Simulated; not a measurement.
# Electron bands of SiO₂

SiO₂ (space group I4̄2d, No. 122), with a = 4.748 Å and c = 7.488 Å. The plot shows bands calculated with the LDA functional (a plane-wave cutoff of 420 eV and 8 × 8 × 8 k-points). Dots are the computed points. Zero is the top of the valence band.

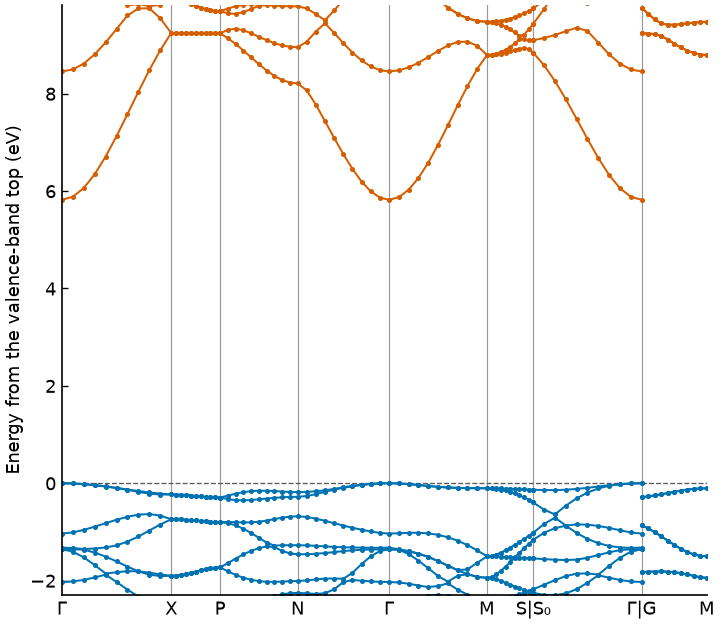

## Read from the plot

1. Where on the path does the valence band peak?
2. Where does the lowest empty state lie?
3. Is the gap on this path direct, and how large is it?

## Answers

1. At Γ.
2. At Γ.
3. Direct, 5.82 eV.

Gaps from LDA tend to fall short of measured ones, often by a third or more.

Run time: 14 s on 1 × NVIDIA H100 80GB HBM3 (shared by up to 6 runs) with 3 threads of AMD EPYC 7R13 (Zen 3), shared host (SCF and bands, LDA, SiO2, 6 atoms, k-mesh 8×8×8, cutoff 420 eV).
